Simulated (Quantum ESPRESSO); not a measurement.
# InP (F-43m): converging a phonon run

Wanted: convergence of the phonon frequencies of InP (F-43m).

Calculated with Quantum ESPRESSO 7.5; DFT LDA, scalar-relativistic, plane waves, PseudoDojo norm-conserving pseudopotentials.

**Measured values to reproduce.**

“Effect of the Indentation Load on the Raman Spectra of the InP Crystal” (2022, pmc:9331096) reports for InP, zinc blende (B3), by confocal micro-Raman, 532 nm (undoped (001) wafer, vertical gradient freeze, not indented): Raman mode (TO) 306.9 ± 0.3 cm⁻¹ [TO mode is forbidden in backscattering from a (001) surface, so the line is weak].

Most raw output is cut from this account.

The database entry behind the starting cell differs from later determinations by our own check (0.1 to 0.3 % short, probably kX units), so it need not match the best structure at ambient conditions.

**1. Starting point**

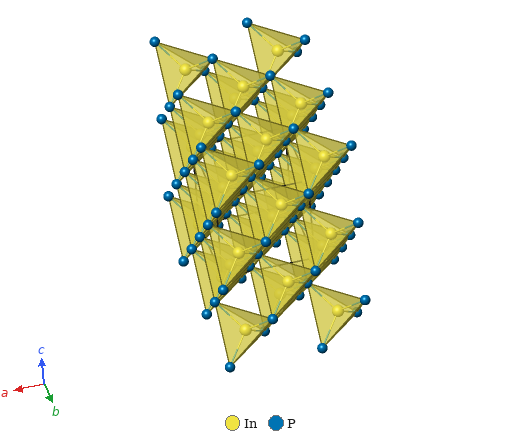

Start, viewed from a free direction; indium yellow, phosphorus blue. 1×2×2 cells are drawn. This picture shows the conventional cell, with its axes. Some periodic images of atoms are drawn too.

Coordinates:

```
In P
1.0
    -2.93050    0.00000    2.93050
     0.00000    2.93050    2.93050
    -2.93050    2.93050    0.00000
In P
1 1
Cartesian
  0.0000 0.0000 0.0000
  -1.4652 1.4652 1.4652
```

**2. A first look**

Before anything dear is run, a loose run with smearing shows whether this is a metal and how far the cell is from rest.

File probe.in:

```
&CONTROL
  calculation = 'scf'
  prefix      = 'x'
  outdir      = './tmp'
  pseudo_dir  = './pseudo'
  tprnfor     = .true.
  tstress     = .true.
  verbosity   = 'high'
/
&SYSTEM
  ibrav       = 2
  celldm(1)   = 11.07568482
  nat         = 2
  ntyp        = 2
  ecutwfc     = 77.0
  occupations = 'smearing'
  smearing    = 'gaussian'
  degauss     = 0.01
/
&ELECTRONS
  conv_thr         = 1.0d-07
  mixing_beta      = 0.7
  electron_maxstep = 100
/
ATOMIC_SPECIES
 In    114.8180  In.upf
 P      30.9738  P.upf
ATOMIC_POSITIONS crystal
 In     0.000000000   0.000000000   0.000000000
 P      0.250000000   0.250000000   0.250000000
K_POINTS automatic
 6 6 6 0 0 0
```

Started as:

```
> OMP_NUM_THREADS=1 mpirun -n 8 pw.x -nk 8 -in probe.in > probe.out
```

The job ended after 2.5 s (8 MPI ranks of Arm Neoverse V1, shared host; 19 s of CPU time).

Read from the output:

* volume per atom: 25.17 Å³
* pressure: -1.392 GPa
* gap on the k-mesh: 0.4830 eV

A gap of 0.48 eV opens on this mesh, so the crystal is taken as an insulator; the start stands at -1.4 GPa.

**3. Relaxing the cell and atoms**

The relaxation runs at a cutoff a fifth above that of the response, since stress converges more slowly with the basis than frequencies do. Forces and stress are brought to rest with tight thresholds.

File relax.in:

```
&CONTROL
  calculation   = 'vc-relax'
  prefix        = 'x'
  outdir        = './tmp'
  pseudo_dir    = './pseudo'
  tprnfor       = .true.
  tstress       = .true.
  forc_conv_thr = 2.0d-05
  etot_conv_thr = 1.0d-07
  nstep         = 40
/
&SYSTEM
  ibrav       = 2
  celldm(1)   = 11.07568482
  nat         = 2
  ntyp        = 2
  ecutwfc     = 92
  occupations = 'fixed'
  nbnd        = 11
/
&ELECTRONS
  conv_thr         = 1.0d-11
  mixing_beta      = 0.7
  electron_maxstep = 100
/
&IONS
/
&CELL
  press_conv_thr = 0.2
/
ATOMIC_SPECIES
 In    114.8180  In.upf
 P      30.9738  P.upf
ATOMIC_POSITIONS crystal
 In     0.000000000   0.000000000   0.000000000
 P      0.250000000   0.250000000   0.250000000
K_POINTS automatic
 10 10 10 0 0 0
```

Started as:

```
> OMP_NUM_THREADS=1 mpirun -n 8 pw.x -nk 8 -in relax.in > relax.out
```

Elapsed: 34 s, on 8 MPI ranks; 4.5 min of CPU time.

Relaxation path:

```
step  energy less that of the first step (eV)  largest force (eV/Å)  pressure (GPa)  volume (Å³)
   1                                   0.0000                0.0000           -1.34        50.33
   2                                  -0.0024                0.0000           -0.89        49.99
   3                                  -0.0041                0.0000           -0.18        49.48
   4                                  -0.0042                0.0000            0.00        49.35
   5                                  -0.0042                0.0000            0.00        49.35
   6                                  -0.0042                0.0000            0.00        49.35
```

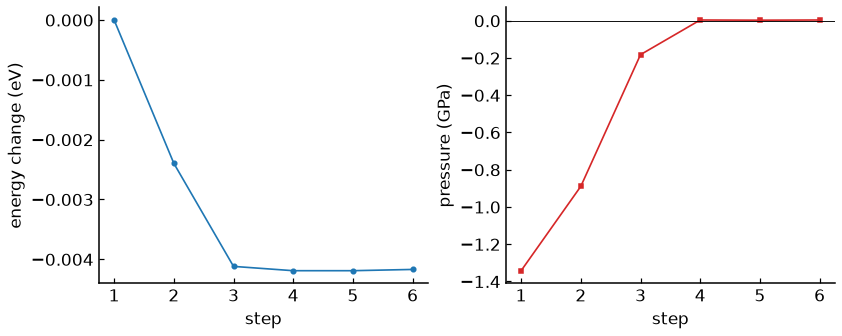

Energy and pressure along the relaxation.

| conventional cell, symmetrised | before | after | change |
| --- | --- | --- | --- |
| a (Å) | 5.861 | 5.823 | -0.7 % |
| b (Å) | 5.861 | 5.823 | -0.7 % |
| c (Å) | 5.861 | 5.823 | -0.7 % |
| volume (Å³/atom) | 25.17 | 24.67 | -2.0 % |

The relaxed structure:

```cif
data_structure
_symmetry_space_group_name_H-M 'P 1'
_symmetry_Int_Tables_number 1
_cell_length_a 4.1172
_cell_length_b 4.1172
_cell_length_c 4.1172
_cell_angle_alpha 60.000
_cell_angle_beta 60.000
_cell_angle_gamma 60.000
_cell_volume 49.35
loop_
_atom_site_label
_atom_site_type_symbol
_atom_site_fract_x
_atom_site_fract_y
_atom_site_fract_z
_atom_site_occupancy
In1 In 0.00000 0.00000 0.00000 1
P2 P 0.25000 0.25000 0.25000 1
```

The last row of the table of steps is pw.x's closing run on a basis chosen anew for the final cell, so its energy can jump.

This step gave:

| Quantity | Value |
| --- | --- |
| volume per atom | 24.67 Å³ |
| pressure | 0.004 GPa |
| gap on the k-mesh | 0.5949 eV |

The volume changes by -2.0 % from the cell with which this run began.

**4. Self-consistent run for the response**

The response is built on this ground state, so it is converged far tighter than an energy would need. With a gap, occupations are fixed, which also allows the response to an electric field.

File scf.in:

```
&CONTROL
  calculation = 'scf'
  prefix      = 'x'
  outdir      = './tmp'
  pseudo_dir  = './pseudo'
  tprnfor     = .true.
  tstress     = .true.
/
&SYSTEM
  ibrav       = 2
  celldm(1)   = 11.0029994
  nat         = 2
  ntyp        = 2
  ecutwfc     = 77.0
  occupations = 'fixed'
  nbnd        = 11
/
&ELECTRONS
  conv_thr         = 1.0d-12
  mixing_beta      = 0.7
  electron_maxstep = 100
/
ATOMIC_SPECIES
 In    114.8180  In.upf
 P      30.9738  P.upf
ATOMIC_POSITIONS crystal
 In     0.000000000   0.000000000   0.000000000
 P      0.250000000   0.250000000   0.250000000
K_POINTS automatic
 12 12 12 0 0 0
```

Started as:

```
> OMP_NUM_THREADS=1 mpirun -n 8 pw.x -nk 8 -in scf.in > scf.out
```

It took 10 s on 8 MPI ranks; 81 s of CPU time.

This step gave:

```
gap on the k-mesh : 0.5952 eV
```

The cell stands at 0.004 GPa, close enough for phonons.

**5. Linear response at Γ**

At q = 0 one unit cell holds all displacements; symmetry groups them into irreducible representations that are solved one by one. The response to a field gives ε∞ and the Born charges, which polar modes need.

File ph.in:

```
phonons
&INPUTPH
  prefix = 'x'
  outdir = './tmp'
  fildyn = 'g.dyn'
  tr2_ph = 1.0d-18
  epsil  = .true.
/
0.000000000000 0.000000000000 0.000000000000
```

Started as:

```
> OMP_NUM_THREADS=1 mpirun -n 8 ph.x -nk 8 -in ph.in > ph.out
```

The job ended after 3.9 min (8 MPI ranks).

Read from the output:

| Property | Result |
| --- | --- |
| miss of the charge sum rule | 0.02249 e |
| largest acoustic frequency at the zone centre before the sum rule | 1.67 cm⁻¹ |
| highest optical zone-centre mode (no LO-TO term) | 304.2 cm⁻¹ |
| lowest optical zone-centre mode | 304.2 cm⁻¹ |
| mean high-frequency dielectric constant | 13.17 |
| largest Born charge in size (third of the trace) | 2.492 e |

Born charge (rows field, columns displacement), before the sum rule (e), principal values of the symmetric part by kind of site:

| atom | atoms with these values | low | middle | high | mean |
| --- | --- | --- | --- | --- | --- |
| In1 | 1 | 2.47 | 2.47 | 2.47 | 2.47 |
| P2 | 1 | -2.49 | -2.49 | -2.49 | -2.49 |

In full for P2:

```
-2.49  0.00  0.00
 0.00 -2.49  0.00
 0.00  0.00 -2.49
```

High-frequency dielectric tensor:

```
13.17  0.00  0.00
 0.00 13.17  0.00
 0.00  0.00 13.17
```

The acoustic modes at Γ come out as far as 1.7 cm⁻¹ from zero, where they should vanish, a small numerical error; the Born charges miss their sum rule by 0.022 e, which is fair.

**6. Zone-centre analysis**

A rigid shift of the crystal must cost nothing, but grids and finite bases break this; the acoustic sum rule is imposed before the matrix is diagonalised again. With Born charges the intensities follow, and the static dielectric tensor.

File dynmat.in:

```
&INPUT
  fildyn = 'g.dyn'
  asr    = 'simple'
  fileig = 'dynmat.eig'
  lperm  = .true.
/
```

Started as:

```
> dynmat.x -in dynmat.in > dynmat.out
```

The job ended after 0.45 s (1 thread).

Read from the output:

```
mean static dielectric constant : 15.89
```

Unit eigenvectors of the mass-weighted matrix after the sum rule; no LO-TO term. The modes at Γ (shares of kinetic energy by element, %):

```
mode  frequency (cm⁻¹)  symmetry  In %  P %
   1               0.0  acoustic    79   21
   2               0.0  acoustic    79   21
   3               0.0  acoustic    79   21
   4             304.2        T2    21   79
   5             304.2        T2    21   79
   6             304.2        T2    21   79
```

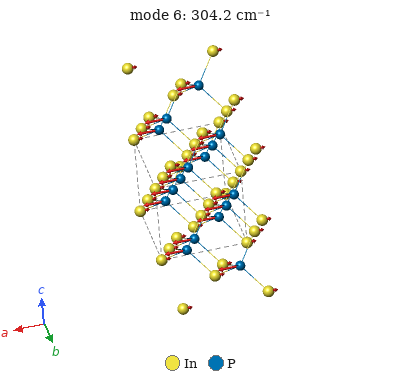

Displacement patterns of mode 6 at Γ; arrows are exaggerated. Bonds to atoms that aren't drawn are left out. 1×2×2 conventional cells are drawn. Some periodic images of atoms are drawn too.

Degenerate modes summed, no LO-TO term. Lines of the infrared spectrum (strongest = 100):

```
position (cm⁻¹)  lines merged  label  IR intensity, relative
            304             3     T2                     100
```

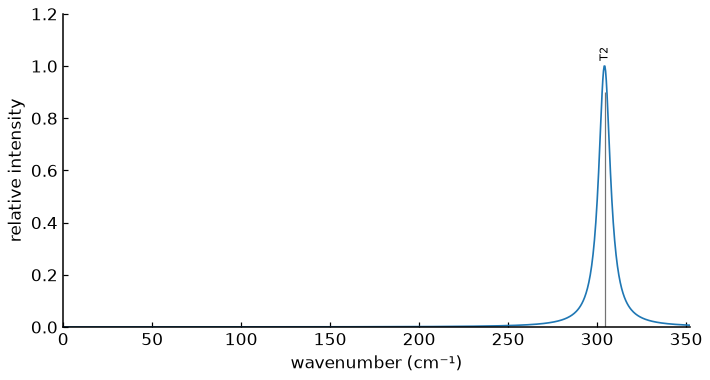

The infrared spectrum, broadened with Lorentzians of width 8 cm⁻¹; bars mark the lines.

Static dielectric tensor (ions relaxed, fixed cell):

```
15.89  0.00  0.00
 0.00 15.89  0.00
 0.00  0.00 15.89
```

The rule moves no optical mode by more than 0.1 cm⁻¹.

**7. The LO-TO splitting (1 0 0)**

A longitudinal polar mode sets up a macroscopic field that stiffens it; the term hangs on the direction from which q goes to zero.

File dynmat.in:

```
&INPUT
  fildyn = 'g.dyn'
  asr    = 'simple'
  fileig = 'dynmat.eig'
  q(1)   = 1.0
  q(2)   = 0.0
  q(3)   = 0.0
/
```

Started as:

```
> dynmat.x -in dynmat.in > dynmat.out
```

Run time: 0.45 s. Hardware: 1 thread.

Read from the output:

```
highest mode moved by the LO-TO term : 334.1 cm⁻¹
```

Zone-centre frequencies as printed; negative means imaginary. Modes:

```
mode  frequency (cm⁻¹)
   1                 0
   2                 0
   3                 0
   4             304.2
   5             304.2
   6             334.1
```

The field moves one mode, from 304 to 334 cm⁻¹; the others stay.

**8. Self-consistent run for the response, k mesh 4×4×4**

The response is a sum over the zone, so the k mesh is scanned at a fixed cell.

Changes to scf.in since step 4:

```diff
@@ -29,2 +29,2 @@
 K_POINTS automatic
- 12 12 12 0 0 0
+ 4 4 4 0 0 0
```

Started as:

```
> OMP_NUM_THREADS=1 mpirun -n 8 pw.x -nk 8 -in scf.in > scf.out
```

Run time: 2.2 s. Hardware: 8 MPI ranks.

**9. Zone-centre response, k mesh 4×4×4**

It starts from a fresh copy of the ground state of step 8.

Changes to ph.in since step 5:

```diff
@@ -4,3 +4,3 @@
   outdir = './tmp'
-  fildyn = 'g.dyn'
+  fildyn = 's.dyn'
   tr2_ph = 1.0d-18
```

Started as:

```
> OMP_NUM_THREADS=1 mpirun -n 8 ph.x -nk 8 -in ph.in > ph.out
```

It took 32 s on 8 MPI ranks; 4.2 min of CPU time.

**10. Self-consistent run for the response, k mesh 6×6×6**

Changes to scf.in since step 8:

```diff
@@ -29,2 +29,2 @@
 K_POINTS automatic
- 4 4 4 0 0 0
+ 6 6 6 0 0 0
```

Started as:

```
> OMP_NUM_THREADS=1 mpirun -n 8 pw.x -nk 8 -in scf.in > scf.out
```

Wall time 3.3 s (8 MPI ranks); 26 s of CPU time.

**11. Linear response at Γ, k mesh 6×6×6**

It starts from a fresh copy of the ground state of step 10.

ph.in is that of step 9.

Started as:

```
> OMP_NUM_THREADS=1 mpirun -n 8 ph.x -nk 8 -in ph.in > ph.out
```

Elapsed: 56 s, on 8 MPI ranks; 7.4 min of CPU time.

**12. Self-consistent run for the response, k mesh 8×8×8**

Changes to scf.in since step 10:

```diff
@@ -29,2 +29,2 @@
 K_POINTS automatic
- 6 6 6 0 0 0
+ 8 8 8 0 0 0
```

Started as:

```
> OMP_NUM_THREADS=1 mpirun -n 8 pw.x -nk 8 -in scf.in > scf.out
```

Wall time 5.4 s (8 MPI ranks).

**13. Linear response at Γ, k mesh 8×8×8**

It starts from a fresh copy of the ground state of step 12.

ph.in is that of step 11.

Started as:

```
> OMP_NUM_THREADS=1 mpirun -n 8 ph.x -nk 8 -in ph.in > ph.out
```

It took 1.8 min on 8 MPI ranks.

**14. Self-consistent run for the response, k mesh 10×10×10**

Changes to scf.in since step 12:

```diff
@@ -29,2 +29,2 @@
 K_POINTS automatic
- 8 8 8 0 0 0
+ 10 10 10 0 0 0
```

Started as:

```
> OMP_NUM_THREADS=1 mpirun -n 8 pw.x -nk 8 -in scf.in > scf.out
```

It took 7.2 s on 8 MPI ranks.

**15. Zone-centre response, k mesh 10×10×10**

It starts from a fresh copy of the ground state of step 14.

ph.in is that of step 13.

Started as:

```
> OMP_NUM_THREADS=1 mpirun -n 8 ph.x -nk 8 -in ph.in > ph.out
```

It took 2.6 min on 8 MPI ranks; 21 min of CPU time.

**16. Linear response at Γ, k mesh 12×12×12**

It starts from a fresh copy of the ground state of step 4.

ph.in is that of step 15.

Wall time 3.9 min (8 MPI ranks).

The highest optical mode without the LO-TO term lies at 304.2 cm⁻¹, -0.0 from the run before.

**17. Ground state, k mesh 14×14×14**

Changes to scf.in since step 14:

```diff
@@ -29,2 +29,2 @@
 K_POINTS automatic
- 10 10 10 0 0 0
+ 14 14 14 0 0 0
```

Started as:

```
> OMP_NUM_THREADS=1 mpirun -n 8 pw.x -nk 8 -in scf.in > scf.out
```

Elapsed: 15 s, on 8 MPI ranks.

**18. Linear response at Γ, k mesh 14×14×14**

It starts from a fresh copy of the ground state of step 17.

ph.in is that of step 16.

Started as:

```
> OMP_NUM_THREADS=1 mpirun -n 8 ph.x -nk 8 -in ph.in > ph.out
```

The job ended after 5.5 min (8 MPI ranks; 44 min of CPU time).

The highest optical mode without the LO-TO term lies at 304.2 cm⁻¹, -0.0 from the run before.

**19. Self-consistent run for the response, k mesh 16×16×16**

Changes to scf.in since step 17:

```diff
@@ -29,2 +29,2 @@
 K_POINTS automatic
- 14 14 14 0 0 0
+ 16 16 16 0 0 0
```

Started as:

```
> OMP_NUM_THREADS=1 mpirun -n 8 pw.x -nk 8 -in scf.in > scf.out
```

Run time: 20 s. Hardware: 8 MPI ranks; 2.6 min of CPU time.

**20. Linear response at Γ, k mesh 16×16×16**

It starts from a fresh copy of the ground state of step 19.

ph.in is that of step 18.

Started as:

```
> OMP_NUM_THREADS=1 mpirun -n 8 ph.x -nk 8 -in ph.in > ph.out
```

The job ended after 8.3 min (8 MPI ranks).

The highest optical mode without the LO-TO term lies at 304.2 cm⁻¹, +0.0 from the run before.

**21. The series together: k divisions**

No sum rule. Series, by row:

```csv
k divisions (longest),mode 1 (cm⁻¹),mode 2 (cm⁻¹),mode 3 (cm⁻¹),mode 4 (cm⁻¹),mode 5 (cm⁻¹),mode 6 (cm⁻¹),mean ε∞,pressure (GPa),CPU time (s)
4,-0.88,-0.88,-0.88,305.9,305.9,305.9,73.11,0.19,268.1
6,1.74,1.74,1.74,304.5,304.5,304.5,28.35,-0.01,469.6
8,-1.17,-1.17,-1.17,304.3,304.3,304.3,18.13,-0.01,884.8
10,0.82,0.82,0.82,304.2,304.2,304.2,14.63,0,1308
12,1.67,1.67,1.67,304.2,304.2,304.2,13.17,0,1931
14,-0.95,-0.95,-0.95,304.2,304.2,304.2,12.47,0.01,2766
16,1.9,1.9,1.9,304.2,304.2,304.2,12.11,0.01,4117
```

Shifts of the modes along the series. Frequency less that of the tightest run, optical mode 1 against k divisions:

| k divisions | frequency less that of the tightest run, optical mode 1 (cm⁻¹) |
| --- | --- |
| 4.00 | 1.65 |
| 6.00 | 0.31 |
| 8.00 | 0.08 |
| 10.00 | 0.03 |
| 12.00 | 0.01 |
| 14.00 | 0 |
| 16.00 | 0 |

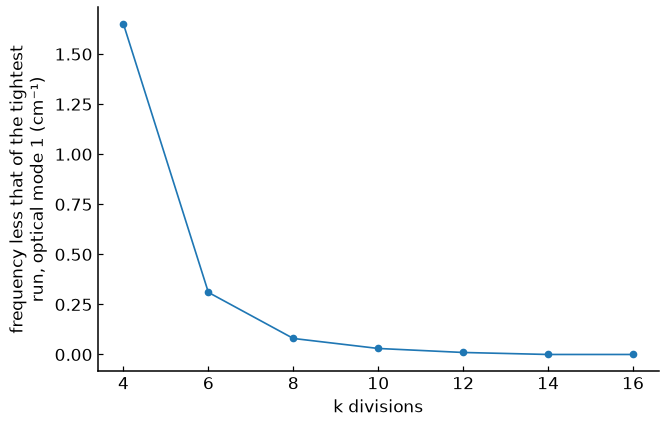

Frequency less that of the tightest run, optical mode 1, plotted against k divisions.

The optical modes lie up to 1.7 cm⁻¹ from the reference run of the series, and 0.00 cm⁻¹ in the run next to it. These are the frequencies of ph.x before the sum rule.

**22. Results**

```
space group after relaxation                                                            : F-43m
volume per atom                                                                         : 24.7 Å³
gap on the k-mesh                                                                       : 0.595 eV
highest optical zone-centre mode (no LO-TO term)                                        : 304.2 cm⁻¹
highest mode moved by the LO-TO term (probably not converged in the k mesh)             : 334.1 cm⁻¹
mean high-frequency dielectric constant (probably not converged in the k mesh)          : 13.2
largest Born charge in size (third of the trace) (probably not converged in the k mesh) : 2.49 e
mean static dielectric constant (probably not converged in the k mesh)                  : 15.9
imaginary optical modes at the zone centre (no q mesh in this session)                  : none
shift between the two tightest values of k divisions                                    : 0 cm⁻¹
```

The step to the tightest k divisions moves no mode (acoustic ones at Γ apart) by more than 0.05 cm⁻¹, and from k divisions 6 on these modes hold within 1 cm⁻¹ of the tightest run. Over the series in k divisions the highest listed mode runs from 304.2 to 305.9 cm⁻¹ and the CPU time spans a factor of 15. At the LDA level the optical modes of InP (F-43m) at the zone centre (no LO-TO term) lie at 304 cm⁻¹. Along the directions run, the highest mode that the macroscopic field moves lies at 334 cm⁻¹. Lattice motion raises the mean dielectric constant from 13.17 to 15.89. ε∞, the Born charges and what follows from them are probably not converged in the k mesh. The Lyddane-Sachs-Teller relation holds: (ωLO/ωTO)² is 1.21 and ε₀/ε∞ is 1.21. These are harmonic frequencies at zero temperature: anharmonic shifts and linewidths and thermal expansion are left out.

Computed beside measured:

| quantity | measured | LDA PseudoDojo norm-conserving, Quantum ESPRESSO |
| --- | --- | --- |
| Raman mode, TO (cm⁻¹) | 306.9 | 304 (-0.9 %) |

Measured values from pmc:9331096 (2022).

**Verdict.** The Raman mode is off by -0.9 %: good agreement. The grades are ours: good and fair within 3 and 7 % for the Raman mode. For Raman mode the calculation has a static lattice, without zero-point motion or thermal expansion. Limits of convergence are named above.

[Host names and launcher messages were left out of these logs when they were recorded.]

[Logs are printed without paths, hosts, clocks, repeated set-up lines and the standing remarks that a program may print on its own settings, such as how far it seeks lower states.]

[Hosts, paths, dates, database ids (printed as entryN), source tags and the programs' standing remarks are cut or masked in the printed files.]
